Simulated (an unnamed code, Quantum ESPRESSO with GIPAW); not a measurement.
# How the field shapes the ⁴³Ca line of CaCl₂

CaCl₂ in the orthorhombic space group Pnma. The magnetic shielding tensors come from a GIPAW calculation (PBEsol, Quantum ESPRESSO), after the atoms had been relaxed in the given cell. The field gradients at the nuclei come from a PBEsol calculation by the unnamed code on the same atoms. A straight line, fitted to 4 measured shifts of other solids with a scatter of 3.1 ppm, turns shielding into shift; the zero is Ca²⁺ in water. ⁴³Ca has spin 7/2. Drawn is its central transition under fast spinning, to second order in the quadrupolar coupling, with 0.33 ppm of broadening; dotted lines mark the isotropic shift.

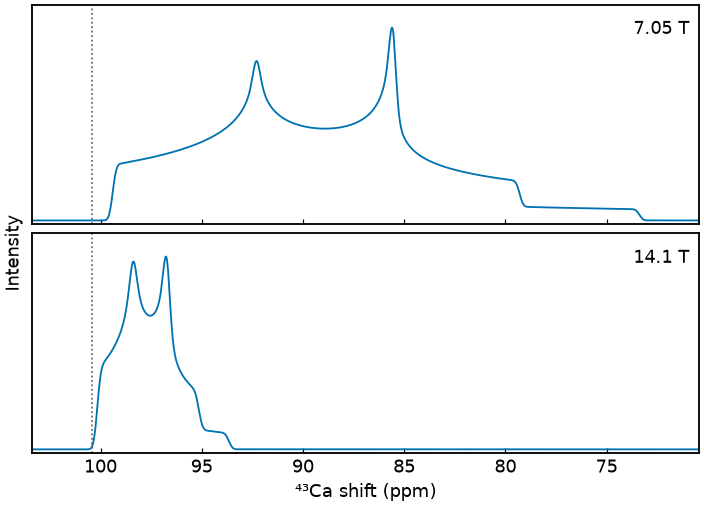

| site | neighbours | atoms in the computed cell | shift (ppm) | C_Q (MHz) | η |
| --- | --- | --- | --- | --- | --- |
| Ca | five Cl at 2.58 to 2.74 Å | 4 | 100.4 | 1.29 | 0.48 |

One site gives one such line: its steps and horns come from crystallites in all orientations, not from several sites. The second-order effect pulls the line to the right of its isotropic position, the centre of gravity of Ca by 11.2 ppm at 7.05 T and by 2.8 ppm at 14.1 T. In ppm it falls with the square of the field, so the line also narrows by the same factor, 4.0. NMR of CaCl₂ has been measured on another structure (Pnnm).

Measured cost of this study's runs, whether or not they are used above (PBEsol, CaCl2, 12 atoms), on shared hosts:

| program | run | k-mesh | cutoff | hardware | wall time |
| --- | --- | --- | --- | --- | --- |
| unnamed code | SCF and fields at the nuclei | 3×4×2 | 420 eV | 4 threads of AMD EPYC 7R43 (Zen 3) | 5.6 s |

Each time is that of one step. Some steps read the files of earlier runs, which need not all be listed here.

[This study's Quantum ESPRESSO runs used a patched development version (8.0dev).]
